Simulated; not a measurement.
# Optical response of LiBr

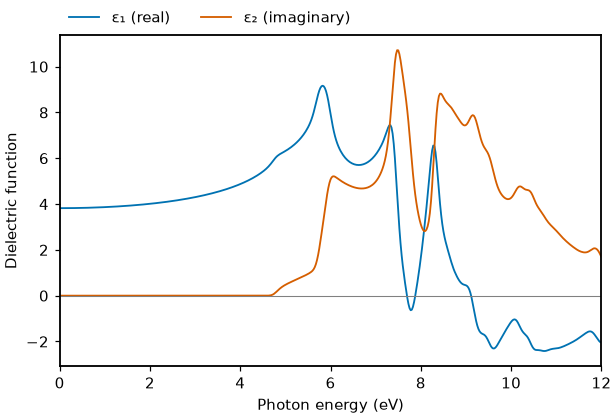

LiBr, cubic, space group Fm3̄m (No. 225); a = 5.501 Å. The response was computed with PBEsol, for independent particles, on a mesh of 10 × 10 × 10 k-points with the bands interpolated in between, with Gaussian lines of 0.17 eV full width.

With the ions held still, the dielectric constant at zero frequency is 3.82; its root, 1.95, is the refractive index between the lattice vibrations and the gap. ε₂ is largest at 7.5 eV, where it reaches 10.7, with a further clear peak at 8.4 eV. ε₁ first turns negative at 7.7 eV. The smallest vertical gap is 4.77 eV; what little ε₂ shows below it comes from the line width.

The attraction between electron and hole is left out; with a gap this wide it binds excitons that shape the first part of a measured spectrum. Local fields are left out too. The gap of PBEsol is as a rule too small: direct transitions that show just above it here may need more energy in the real crystal.

Measured cost: 2.8 s on 4 threads of Arm Neoverse V2, shared host (SCF, optical response and bands, PBEsol, LiBr, 2 atoms, k-mesh 7×7×7, cutoff 420 eV, dense mesh 10×10×10).
